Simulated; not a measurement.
# Infrared lines of GaN

GaN (space group Fm3̄m, No. 225), with a = 4.181 Å. The modes were computed with LDA from force constants that density-functional perturbation theory gave on 2 × 2 × 2 wavevectors (a plane-wave cutoff of 420 eV and 14 × 14 × 14 k-points), at the computed lattice constants. Each line is drawn with a width of 10 cm⁻¹, chosen for the plot; the lines are those of transverse modes, and the longitudinal ones of polar modes lie higher.

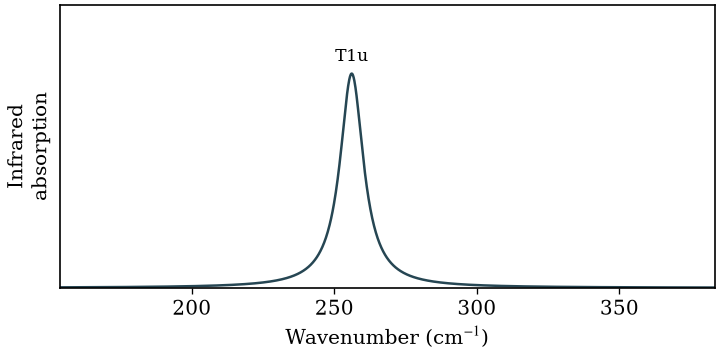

With two atoms in the primitive cell there are 3 optical modes. The two transverse ones lie at 256.1 cm⁻¹; the longitudinal one is lifted by its electric field.

GaN normally takes another structure (P6₃mc).

Run time: 27 s on 4 threads of Arm Neoverse V2, shared host (DFPT phonons, LDA, GaN, 2 atoms, k-mesh 14×14×14, cutoff 420 eV, q-mesh 2×2×2).
